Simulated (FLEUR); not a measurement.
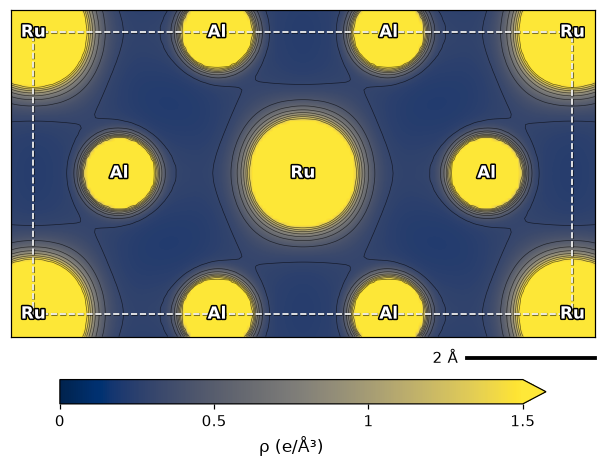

Figure. Al₂Ru. Total electron density on the (11̄0) plane of the conventional cell.

Space group I4/mmm; a structure from a database of computed crystals, not necessarily the ambient phase.

The calculation used FLEUR MaX-R8.1 (later development tree), Kohn-Sham DFT of a periodic cell, LDA, all-electron.

```xyz
6
Lattice="3.1208 0.0000 0.0000 0.0000 3.1208 0.0000 0.0000 0.0000 8.4436" Properties=species:S:1:pos:R:3 pbc="T T T"
Ru    0.0000    0.0000    0.0000
Ru    1.5604    1.5604    4.2218
Al    0.0000    0.0000    2.8776
Al    1.5604    1.5604    7.0994
Al    0.0000    0.0000    5.5660
Al    1.5604    1.5604    1.3442
```

Q: Describe what can be read from this map.

A: The section cuts through Ru and Al sites. Al–Ru (2.58 Å): the density is about 0.38 e/Å³ at the midpoint, with its minimum of 0.3 e/Å³ about 1.0 Å from Al. Al–Al (2.69 Å): ρ at the midpoint is about 0.22 e/Å³. Al–Ru (2.88 Å): the density is about 0.29 e/Å³ at the midpoint. Between the atoms the lowest density in this plane is 0.22 e/Å³.

Run time: the LDA band structure behind this (3 atoms in its input) took 7.5 min (wall time) on one thread of Arm Neoverse V1. The command was `inpgen -f crystal.txt -profile fastHighL; fleur_MPI; fleur_MPI (bands)`. The host was shared with other jobs, which can slow a run.
